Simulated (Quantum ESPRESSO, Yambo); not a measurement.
# MoSe2 (P6_3/mmc): G0W0 with Yambo, start to end, part 2 of 3

How does a plane-wave GW calculation on MoSe2 (P6_3/mmc) run from the first input to the gap?

Quantum ESPRESSO 7.5 and Yambo 5.3.0; PBE and many-body steps on it, plane waves. Known limits of the many-body steps: not at the basis limit; no spin-orbit coupling; coarse k mesh.

So far. Step 2 (Ground state): The gap is indirect, with the least direct gap 0.60 eV higher.

The database entry behind the starting cell has ideal inner coordinates that were not refined, so it need not match the best structure at ambient conditions.

## Step 3: Bands along the symmetry lines

Level of this step: DFT, PBE, plane waves, norm-conserving pseudopotentials (Quantum ESPRESSO).

Levels along a band path, at the cheap level, show where the edges lie and whether the meshes to come will hold them.

The input, pw.in:

```
&control
  calculation = 'bands'
  prefix = 'x'
  outdir = 'o'
  pseudo_dir = 'pseudo'
/
&system
  ibrav = 0
  nat = 6
  ntyp = 2
  ecutwfc = 104.0
  nbnd = 68
  force_symmorphic = .true.
/
&electrons
  conv_thr = 1e-9
  electron_maxstep = 80
  diago_full_acc = .true.
  diago_thr_init = 5e-6
/
ATOMIC_SPECIES
  Mo 95.95 Mo.upf
  Se 78.971 Se.upf
CELL_PARAMETERS angstrom
  3.2880000000 0.0000000000 0.0000000000
  -1.6440000000 2.8474915276 0.0000000000
  0.0000000000 0.0000000000 12.9000000000
ATOMIC_POSITIONS crystal
  Mo 0.3333333333 0.6666666667 0.2500000000
  Mo 0.6666666667 0.3333333333 0.7500000000
  Se 0.3333333333 0.6666666667 0.6202353616
  Se 0.6666666667 0.3333333333 0.1202353616
  Se 0.3333333333 0.6666666667 0.8797646383
  Se 0.6666666667 0.3333333333 0.3797646384
K_POINTS crystal
  75
  0.00000000 0.00000000 0.00000000 1
  0.06250000 0.00000000 0.00000000 1
  0.12500000 0.00000000 0.00000000 1
  0.18750000 0.00000000 0.00000000 1
  0.25000000 0.00000000 0.00000000 1
  0.31250000 0.00000000 0.00000000 1
  0.37500000 0.00000000 0.00000000 1
  0.43750000 0.00000000 0.00000000 1
  0.50000000 0.00000000 0.00000000 1
  0.47916667 0.04166667 0.00000000 1
  0.45833333 0.08333333 0.00000000 1
  0.43750000 0.12500000 0.00000000 1
  0.41666666 0.16666666 0.00000000 1
  0.39583333 0.20833333 0.00000000 1
  0.37500000 0.25000000 0.00000000 1
  0.35416666 0.29166666 0.00000000 1
  0.33333333 0.33333333 0.00000000 1
  0.29166666 0.29166666 0.00000000 1
  0.25000000 0.25000000 0.00000000 1
  0.20833333 0.20833333 0.00000000 1
  0.16666666 0.16666666 0.00000000 1
  0.12500000 0.12500000 0.00000000 1
  0.08333333 0.08333333 0.00000000 1
  0.04166667 0.04166667 0.00000000 1
  0.00000000 0.00000000 0.00000000 1
  0.00000000 0.00000000 0.06250000 1
  0.00000000 0.00000000 0.12500000 1
  0.00000000 0.00000000 0.18750000 1
  0.00000000 0.00000000 0.25000000 1
  0.00000000 0.00000000 0.31250000 1
  0.00000000 0.00000000 0.37500000 1
  0.00000000 0.00000000 0.43750000 1
  0.00000000 0.00000000 0.50000000 1
  0.06250000 0.00000000 0.50000000 1
  0.12500000 0.00000000 0.50000000 1
  0.18750000 0.00000000 0.50000000 1
  0.25000000 0.00000000 0.50000000 1
  0.31250000 0.00000000 0.50000000 1
  0.37500000 0.00000000 0.50000000 1
  0.43750000 0.00000000 0.50000000 1
  0.50000000 0.00000000 0.50000000 1
  0.47916667 0.04166667 0.50000000 1
  0.45833333 0.08333333 0.50000000 1
  0.43750000 0.12500000 0.50000000 1
  0.41666666 0.16666666 0.50000000 1
  0.39583333 0.20833333 0.50000000 1
  0.37500000 0.25000000 0.50000000 1
  0.35416666 0.29166666 0.50000000 1
  0.33333333 0.33333333 0.50000000 1
  0.29166666 0.29166666 0.50000000 1
  0.25000000 0.25000000 0.50000000 1
  0.20833333 0.20833333 0.50000000 1
  0.16666666 0.16666666 0.50000000 1
  0.12500000 0.12500000 0.50000000 1
  0.08333333 0.08333333 0.50000000 1
  0.04166667 0.04166667 0.50000000 1
  0.00000000 0.00000000 0.50000000 1
  0.50000000 0.00000000 0.50000000 1
  0.50000000 0.00000000 0.43750000 1
  0.50000000 0.00000000 0.37500000 1
  0.50000000 0.00000000 0.31250000 1
  0.50000000 0.00000000 0.25000000 1
  0.50000000 0.00000000 0.18750000 1
  0.50000000 0.00000000 0.12500000 1
  0.50000000 0.00000000 0.06250000 1
  0.50000000 -0.00000000 0.00000000 1
  0.33333333 0.33333333 0.50000000 1
  0.33333333 0.33333333 0.43750000 1
  0.33333333 0.33333333 0.37500000 1
  0.33333333 0.33333333 0.31250000 1
  0.33333333 0.33333333 0.25000000 1
  0.33333333 0.33333333 0.18750000 1
  0.33333333 0.33333333 0.12500000 1
  0.33333333 0.33333333 0.06250000 1
  0.33333333 0.33333333 0.00000000 1
```

Launch:

```console
$ OMP_NUM_THREADS=1 mpirun -n 8 pw.x -nk 8 -in pw.in > pw.out
```

Log:

```text
[banner, memory and clock lines left out]
Program PWSCF v.7.5 starts

     Atomic positions and unit cell read from directory:
     o/x.save/

     Message from routine setup:
     using ibrav=0 with symmetry is DISCOURAGED, use correct ibrav instead

     G-vector sticks info

     bravais-lattice index     =            0
     lattice parameter (alat)  =       6.2134  a.u.
     unit-cell volume          =     815.0431 (a.u.)^3
     number of atoms/cell      =            6
     number of atomic types    =            2
     number of electrons       =       124.00
     number of Kohn-Sham states=           68
     kinetic-energy cutoff     =     104.0000  Ry
     charge density cutoff     =     416.0000  Ry
     Exchange-correlation= PBE
                           (   1   4   3   4   0   0   0)

     celldm(1)=   6.213419  celldm(2)=   0.000000  celldm(3)=   0.000000
     celldm(4)=   0.000000  celldm(5)=   0.000000  celldm(6)=   0.000000

     crystal axes: (cart. coord. in units of alat)
               a(1) = (   1.000000   0.000000   0.000000 )
               a(2) = (  -0.500000   0.866025   0.000000 )
               a(3) = (   0.000000   0.000000   3.923358 )

     reciprocal axes: (cart. coord. in units 2 pi/alat)
               b(1) = (  1.000000  0.577350 -0.000000 )
               b(2) = (  0.000000  1.154701  0.000000 )
               b(3) = (  0.000000 -0.000000  0.254884 )
     Pseudo is Norm-conserving + core correction, Zval = 14.0
     Generated using ONCVPSP code by D. R. Hamann
     Using radial grid of 1640 points,  6 beta functions with:
     Pseudo is Norm-conserving + core correction, Zval = 24.0
     Generated using ONCVPSP code by D. R. Hamann
     Using radial grid of 1214 points,  6 beta functions with:
     Mo               14.00    95.95000     Mo( 1.00)
     Se               24.00    78.97100     Se( 1.00)

     12 Sym. Ops., with inversion, found

   Cartesian axes

     site n.     atom                  positions (alat units)
         1        Mo     tau(   1) = (  -0.0000000   0.5773503   0.9808394  )
         2        Mo     tau(   2) = (   0.5000000   0.2886751   2.9425182  )
         3        Se     tau(   3) = (  -0.0000000   0.5773503   2.4334052  )
         4        Se     tau(   4) = (   0.5000000   0.2886751   0.4717263  )
         5        Se     tau(   5) = (  -0.0000000   0.5773503   3.4516313  )
         6        Se     tau(   6) = (   0.5000000   0.2886751   1.4899525  )

     number of k points=    75
                       cart. coord. in units 2pi/alat
        k(    1) = (   0.0000000   0.0000000   0.0000000), wk =   0.0266667
        k(    2) = (   0.0625000   0.0360844   0.0000000), wk =   0.0266667
        k(    3) = (   0.1250000   0.0721688   0.0000000), wk =   0.0266667
[...]
[... 63 further rows ...]
        k(   74) = (   0.3333333   0.5773503   0.0159302), wk =   0.0266667
        k(   75) = (   0.3333333   0.5773503   0.0000000), wk =   0.0266667

     Dense  grid:   116841 G-vectors     FFT dimensions: (  45,  45, 160)

     The potential is recalculated from file :
     o/x.save/charge-density

     Starting wfcs are   72 randomized atomic wfcs

     Band Structure Calculation

     End of band structure calculation

          k = 0.0000 0.0000 0.0000 ( 14581 PWs)   bands (ev):

  -194.5484-194.5484-194.5484-194.5484-134.0470-134.0470-134.0470-134.0470
  -134.0470-134.0470-134.0470-134.0470-133.9988-133.9988-133.9988-133.9988
   -47.6119 -47.6119 -34.2403 -34.2403 -34.2403 -34.2403 -34.2400 -34.2400
   -34.2400 -34.2400 -34.1989 -34.1989 -34.1986 -34.1986 -34.1980 -34.1980
   -34.1977 -34.1977 -34.1836 -34.1832 -34.1815 -34.1812 -21.7761 -21.7760
[...]
16.1353  16.1358  16.2130  16.2135

          k = 0.0625 0.0361 0.0000 ( 14579 PWs)   bands (ev):

  -194.5484-194.5484-194.5484-194.5484-134.0470-134.0470-134.0470-134.0470
[...]
16.0636  16.1188  16.1308  16.1474

          k = 0.1250 0.0722 0.0000 ( 14567 PWs)   bands (ev):

[...]
15.8074  15.8443  15.8830  16.1499

[...]
k = 0.3333 0.5774 0.0159 ( 14649 PWs)   bands (ev):

[...]
15.1981  16.2417  16.2417  16.2527

          k = 0.3333 0.5774 0.0000 ( 14634 PWs)   bands (ev):

  -194.5484-194.5484-194.5484-194.5484-134.0470-134.0470-134.0470-134.0470
  -134.0470-134.0470-134.0470-134.0470-133.9988-133.9988-133.9988-133.9988
[...]
8.0004   8.2189   8.5316   8.5316   9.0063   9.3325   9.8213   9.8213
     9.9591   9.9591  11.1944  11.1944  13.0977  13.3089  14.7506  14.7506
    15.1889  16.2397  16.2398  16.2660

     XML data file, pseudopotentials, collected wavefunctions
```

Wall time 54 s (8 MPI ranks of Arm Neoverse V1, shared host); peak memory 1.5 GiB; 7.1 min of CPU time.

Numbers from this step:

| Quantity | Value |
| --- | --- |
| gap | 0.8434 eV |
| k of the valence top | 0, 0, 0 |
| k of the conduction bottom | 0.1667, 0.1667, 0 |
| least direct gap | 1.442 eV |

The gap is 0.843 eV, as in the run before at this level.

The electronic bands at the labelled points (eV, zero at the top of the highest filled band):

```csv
point,band 59,band 60,band 61,band 62,band 63,band 64,band 65,band 66
Γ,-1.45,-1.11,-0.76,0.00,2.49,2.49,2.57,2.57
M,-1.17,-1.13,-1.07,-0.86,1.58,1.62,1.83,2.17
K,-2.37,-2.37,-0.47,-0.26,1.18,1.18,1.62,2.67
Γ,-1.45,-1.11,-0.76,0.00,2.49,2.49,2.57,2.57
A,-1.47,-1.47,-0.17,-0.17,2.51,2.51,2.51,2.51
L,-1.11,-1.11,-1.00,-1.00,1.60,1.60,2.01,2.01
H,-2.57,-2.57,-0.38,-0.38,1.19,1.19,2.11,2.11
A,-1.47,-1.47,-0.17,-0.17,2.51,2.51,2.51,2.51
jump to L,-1.11,-1.11,-1.00,-1.00,1.60,1.60,2.01,2.01
M,-1.17,-1.13,-1.07,-0.86,1.58,1.62,1.83,2.17
jump to H,-2.57,-2.57,-0.38,-0.38,1.19,1.19,2.11,2.11
K,-2.37,-2.37,-0.47,-0.26,1.18,1.18,1.62,2.67
```

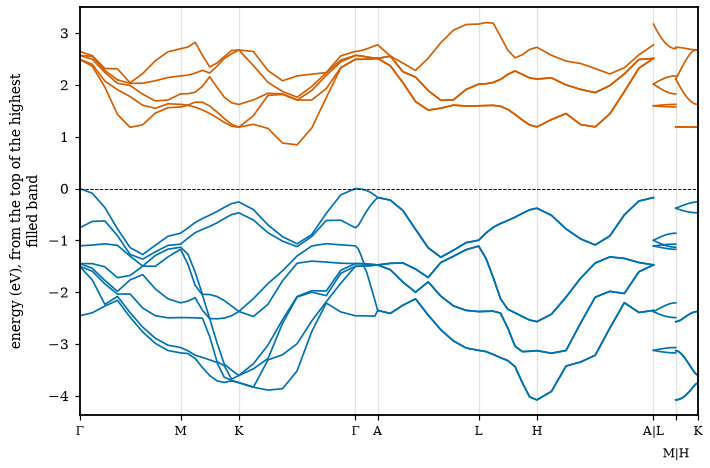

Electronic bands along the path; lines of filled and empty bands in two colours.

## Step 4: Empty states on the mesh, 6×6×1 mesh, 189 bands

The sums over transitions need many empty states on a uniform mesh; this step solves for them.

The input, pw.in:

```
&control
  calculation = 'nscf'
  prefix = 'x'
  outdir = 'o'
  pseudo_dir = 'pseudo'
/
&system
  ibrav = 0
  nat = 6
  ntyp = 2
  ecutwfc = 104.0
  nbnd = 189
  force_symmorphic = .true.
/
&electrons
  conv_thr = 1e-9
  electron_maxstep = 80
  diago_full_acc = .true.
  diago_thr_init = 5e-6
/
ATOMIC_SPECIES
  Mo 95.95 Mo.upf
  Se 78.971 Se.upf
CELL_PARAMETERS angstrom
  3.2880000000 0.0000000000 0.0000000000
  -1.6440000000 2.8474915276 0.0000000000
  0.0000000000 0.0000000000 12.9000000000
ATOMIC_POSITIONS crystal
  Mo 0.3333333333 0.6666666667 0.2500000000
  Mo 0.6666666667 0.3333333333 0.7500000000
  Se 0.3333333333 0.6666666667 0.6202353616
  Se 0.6666666667 0.3333333333 0.1202353616
  Se 0.3333333333 0.6666666667 0.8797646383
  Se 0.6666666667 0.3333333333 0.3797646384
K_POINTS automatic
  6 6 1 0 0 0
```

Launch:

```console
$ OMP_NUM_THREADS=1 mpirun -n 8 pw.x -nk 4 -in pw.in > pw.out
```

Log:

```text
[banner, memory and clock lines left out]
Program PWSCF v.7.5 starts

     Atomic positions and unit cell read from directory:
     o/x.save/

     Message from routine setup:
     using ibrav=0 with symmetry is DISCOURAGED, use correct ibrav instead

     bravais-lattice index     =            0
     lattice parameter (alat)  =       6.2134  a.u.
     unit-cell volume          =     815.0431 (a.u.)^3
     number of atoms/cell      =            6
     number of atomic types    =            2
     number of electrons       =       124.00
     number of Kohn-Sham states=          189
     kinetic-energy cutoff     =     104.0000  Ry
     charge density cutoff     =     416.0000  Ry
     Exchange-correlation= PBE
                           (   1   4   3   4   0   0   0)

     celldm(1)=   6.213419  celldm(2)=   0.000000  celldm(3)=   0.000000
     celldm(4)=   0.000000  celldm(5)=   0.000000  celldm(6)=   0.000000

     crystal axes: (cart. coord. in units of alat)
               a(1) = (   1.000000   0.000000   0.000000 )
               a(2) = (  -0.500000   0.866025   0.000000 )
               a(3) = (   0.000000   0.000000   3.923358 )

     reciprocal axes: (cart. coord. in units 2 pi/alat)
               b(1) = (  1.000000  0.577350 -0.000000 )
               b(2) = (  0.000000  1.154701  0.000000 )
               b(3) = (  0.000000 -0.000000  0.254884 )
     Pseudo is Norm-conserving + core correction, Zval = 14.0
     Generated using ONCVPSP code by D. R. Hamann
     Using radial grid of 1640 points,  6 beta functions with:
     Pseudo is Norm-conserving + core correction, Zval = 24.0
     Generated using ONCVPSP code by D. R. Hamann
     Using radial grid of 1214 points,  6 beta functions with:
     Mo               14.00    95.95000     Mo( 1.00)
     Se               24.00    78.97100     Se( 1.00)

     12 Sym. Ops., with inversion, found

   Cartesian axes

     site n.     atom                  positions (alat units)
         1        Mo     tau(   1) = (  -0.0000000   0.5773503   0.9808394  )
         2        Mo     tau(   2) = (   0.5000000   0.2886751   2.9425182  )
         3        Se     tau(   3) = (  -0.0000000   0.5773503   2.4334052  )
         4        Se     tau(   4) = (   0.5000000   0.2886751   0.4717263  )
         5        Se     tau(   5) = (  -0.0000000   0.5773503   3.4516313  )
         6        Se     tau(   6) = (   0.5000000   0.2886751   1.4899525  )

     number of k points=     7
                       cart. coord. in units 2pi/alat
        k(    1) = (   0.0000000   0.0000000   0.0000000), wk =   0.0555556
        k(    2) = (   0.0000000   0.1924501   0.0000000), wk =   0.3333333
        k(    3) = (   0.0000000   0.3849002   0.0000000), wk =   0.3333333
        k(    4) = (   0.0000000  -0.5773503   0.0000000), wk =   0.1666667
        k(    5) = (   0.1666667   0.2886751   0.0000000), wk =   0.3333333
        k(    6) = (   0.1666667   0.4811252   0.0000000), wk =   0.6666667
        k(    7) = (   0.3333333   0.5773503   0.0000000), wk =   0.1111111

     Dense  grid:   116841 G-vectors     FFT dimensions: (  45,  45, 160)

     The potential is recalculated from file :
     o/x.save/charge-density

     Starting wfcs are   72 randomized atomic wfcs +  117 random wfcs

     Band Structure Calculation

     End of band structure calculation

          k = 0.0000 0.0000 0.0000 ( 14581 PWs)   bands (ev):

  -194.5484-194.5484-194.5484-194.5484-134.0470-134.0470-134.0470-134.0470
  -134.0470-134.0470-134.0470-134.0470-133.9988-133.9988-133.9988-133.9988
   -47.6119 -47.6119 -34.2403 -34.2403 -34.2403 -34.2403 -34.2400 -34.2400
   -34.2400 -34.2400 -34.1989 -34.1989 -34.1986 -34.1986 -34.1980 -34.1980
   -34.1977 -34.1977 -34.1836 -34.1832 -34.1815 -34.1812 -21.7761 -21.7760
[...]
[... 12 further rows ...]
[...]
65.1046  65.4116  65.5658  65.5658  65.6174

          k = 0.0000 0.1925 0.0000 ( 14561 PWs)   bands (ev):

  -194.5484-194.5484-194.5484-194.5484-134.0470-134.0470-134.0470-134.0470
  -134.0470-134.0470-134.0470-134.0470-133.9988-133.9988-133.9988-133.9988
[...]
[... 12 further rows ...]
[...]
63.7393  64.1972  64.4831  64.9635  64.9780

          k = 0.0000 0.3849 0.0000 ( 14586 PWs)   bands (ev):

  -194.5484-194.5484-194.5484-194.5484-134.0470-134.0470-134.0470-134.0470
  -134.0470-134.0470-134.0470-134.0470-133.9988-133.9988-133.9988-133.9988
[...]
20.8060  20.8501  21.0558  22.2190  22.9996  23.3342  24.4625  24.6957
     [... 12 further rows ...]
    60.3750  60.4849  60.7020  61.8367  62.1741  62.3113  62.7932  62.8302
    63.7555  63.9892  64.1628  64.6336  64.6824

          k = 0.0000-0.5774 0.0000 ( 14632 PWs)   bands (ev):

     [... further k-points ...]

     highest occupied, lowest unoccupied level (ev):    13.5667   14.4100

     XML data file, pseudopotentials, collected wavefunctions
```

Elapsed: 36 s, on 8 MPI ranks; peak memory 1.4 GiB; 4.8 min of CPU time.

Numbers from this step:

```yaml
gap: 0.8434 eV
k_of_the_valence_top: 0, 0, 0
k_of_the_conduction_bottom: 0.1667, 0.1667, 0
least_direct_gap: 1.442 eV
k_points_computed: 7
lowest_point_of_the_top_converged_band_above_the_valence_top: 50.1402 eV
```

On this mesh the gap is 0.843 eV.

## Step 5: Conversion and set-up

This step: Yambo 5.3.0; conversion and set-up on PBE, plane waves, norm-conserving pseudopotentials.

The states are converted to the many-body program's format and the q mesh is built.

Launch:

```console
$ (cd o/x.save; p2y > p2y.log; mv SAVE ../..); yambo > setup.log
```

Log:

```text
 Yambo, version 5.3.0

 [02] CORE Variables Setup
 =========================

  [02.01] Unit cells
  ==================

  Cell kind             :  HCP
  Atoms in the cell     :  Mo  Se
  number of Mo atoms    :  2
  number of Se atoms    :   4

  List of atomic masses
  Mass of Mo    :  95.95000
  Mass of Se    :  78.97100

  List of atomic coordinates    : [cc]
  Mo1       : -0.31067E-09   3.5873       6.0944      order 1
  Mo2       :   3.10671   1.79366  18.28310  order 2
  Se1       : -0.31067E-09   3.5873       15.120      order 3
  Se2       :  3.106710  1.793660  2.931034  order 4
  Se3       : -0.31067E-09   3.5873       21.446      order 5
  Se4       :  3.106710  1.793660  9.257700  order 6

  Alat factors          :   6.21342   5.38098  24.37747 [a.u.]
  Direct lattice volume :  815.0431 [a.u.]
  Direct lattice vectors:  A[ 1 ]  A[ 2 ]  A[ 3 ]
   A[ 1 ]:  1.000000  0.000000  0.000000  [iru]
   6.213419  0.000000  0.000000  [cc]
   A[ 2 ]: -0.500000  1.000000  0.000000  [iru]
  -3.106710  5.380979  0.000000  [cc]
   A[ 3 ]:  0.000000  0.000000  1.000000  [iru]
    0.00000   0.00000  24.37747  [cc]

  Recip. lattice volume :  0.304340 [a.u.]
  Recip. lattice vectors:  B[ 1 ]  B[ 2 ]  B[ 3 ]
   B[ 1 ]:  1.000000  0.500000  0.000000  [iku]
   1.011228  0.583833 -0.000000  [cc]
   B[ 2 ]:  0.000000  1.000000  0.000000  [iku]
   0.000000  1.167666  0.000000  [cc]
   B[ 3 ]:  0.000000  0.000000  1.000000  [iku]
   0.000000 -0.000000  0.257746  [cc]

  [02.02] Symmetries
  ==================

  Inversion symmetry    : yes
  Spatial inversion     : yes
  Inversion index       :   7
  K-space Time-reversal : no
  Magnetic symmetries   : no
  Group table correct   : yes
  Symmetries units      :  [cc]

   [S  1]:   1.0000       0.0000       0.0000     -0.21799E-16   1.0000       0.0000       0.0000       0.0000       1.0000
   [S  2]:   1.0000       0.0000       0.0000     -0.21799E-16  -1.0000       0.0000       0.0000       0.0000      -1.0000
   [S  3]: -0.500000  0.866025  0.000000 -0.866025 -0.500000  0.000000  0.000000  0.000000  1.000000
[...]
[S 11]:  0.500000  0.866025  0.000000  0.866025 -0.500000  0.000000  0.000000  0.000000  1.000000
   [S 12]:  0.500000 -0.866025  0.000000 -0.866025 -0.500000  0.000000  0.000000  0.000000  1.000000

  [02.03] Reciprocal space
  ========================

  nG shells         :   5308
  nG charge         :  116841
  nG WFs            :  17445
  nC WFs            :  14634
  G-vecs. in first 80 shells:  [ Number ]
     1    3    5    7    9   15   27   39   41
    53   55   67   79   81   93   99  111  113
   125  137  149  161  163  169  181  193  205
[...]
799   811   823   835   859   871   877   889
  ...
  Shell energy in first 80 shells:  [ mHa ]
[...]
WF components:  14561
  K [3]          [rlu]:  0.000000  0.333333  0.000000
         WF components:  14586
  K [4]          [rlu]:  0.000000 -0.500000  0.000000
         WF components:  14632
  K [5]          [rlu]:  0.166667  0.166667  0.000000
         WF components:  14576
  K [6]          [rlu]:  0.166667  0.333333  0.000000
         WF components:  14634
  K [7]          [rlu]:  0.333333  0.333333  0.000000
         WF components:  14634

  [02.05] Energies & Occupations
  ==============================

  [X] === General ===
  [X] Electronic Temperature                        :  0.000000  0.000000 [eV K]
  [X] Bosonic    Temperature                        :  0.000000  0.000000 [eV K]
  [X] Finite Temperature mode                       : no
  [X] El. density                                   :  0.10267E+25 [cm-3]
  [X] Fermi Level                                   :  13.56666 [eV]

  [X] === Gaps and Widths ===
  [X] Conduction Band Min                           :  0.843367 [eV]
  [X] Valence Band Max                              :  0.000000 [eV]
  [X] Filled Bands                                  :   62
  [X] Empty Bands                                   :   63  189
  [X] Direct Gap                                    :  1.441689 [eV]
  [X] Direct Gap localized at k                     :   7
  [X] Indirect Gap                                  :  0.843367 [eV]
  [X] Indirect Gap between kpts                     :   1   5
  [X] Last valence band width                       :  1.264848 [eV]
  [X] 1st conduction band width                     :  1.650039 [eV]

  E @ K [1]:  [eV]
  -208.1150 -208.1150 -208.1150 -208.1150 -147.6136 -147.6136 -147.6136 -147.6136
[...]
[... 4 further rows ...]
[...]
occ @ K [1]
[...]
[... 4 further rows ...]
[...]
E @ K [2]:  [eV]
[...]
[... 4 further rows ...]
[...]
occ @ K [2]
[...]
E @ K [3]:  [eV]
[...]
occ @ K [3]
[...]
E @ K [4]:  [eV]
[...]
occ @ K [4]
[...]
E @ K [5]:  [eV]
[...]
occ @ K [5]
[...]
E @ K [6]:  [eV]
[...]
occ @ K [6]
[...]
E @ K [7]:  [eV]
[...]
[... 4 further rows ...]
[...]
occ @ K [7]
[...]
[... 4 further rows ...]
   0.000000  0.000000  0.000000  0.000000  0.000000  0.000000  0.000000  0.000000
   0.000000  0.000000  0.000000  0.000000  0.000000  0.000000  0.000000  0.000000

 [03] Transferred momenta grid and indexing
 ==========================================

 IBZ Q-points                                      :   7
 BZ  Q-points                                      :   36

 K/Q-points units:
 rlu = crystal or reduced units; cc = cartesian coordinates; iku = interal k-units

 Q [1]          [rlu]:  0.000000  0.000000  0.000000
 Q [2]          [rlu]: -0.41951E-17  0.16667       0.0000
 Q [3]          [rlu]: -0.83903E-17  0.33333       0.0000
 Q [4]          [rlu]:  0.12585E-16 -0.50000       0.0000
 Q [5]          [rlu]:  0.166667  0.166667  0.000000
 Q [6]          [rlu]:  0.166667  0.333333  0.000000
 Q [7]          [rlu]:  0.333333  0.333333  0.000000

  [03.01] X indexes
  =================

   [03.01.01] Sigma indexes
   ========================

 [06] Game Over & Game summary
```

(Continued in part 3 of 3.)

[Paths, hosts, dates, memory and timing lines, banners, echoed tables and standing remarks are left out of the program output.]

[Logs are printed without paths, hosts, clocks, repeated set-up lines and the standing remarks that a program may print on its own settings, such as how far it seeks lower states.]

[Runs of the session that timed out or met a known fault of the program may be left out.]

[Hosts, paths, dates, database ids (printed as entryN), source tags and the programs' standing remarks are cut or masked in the printed files.]
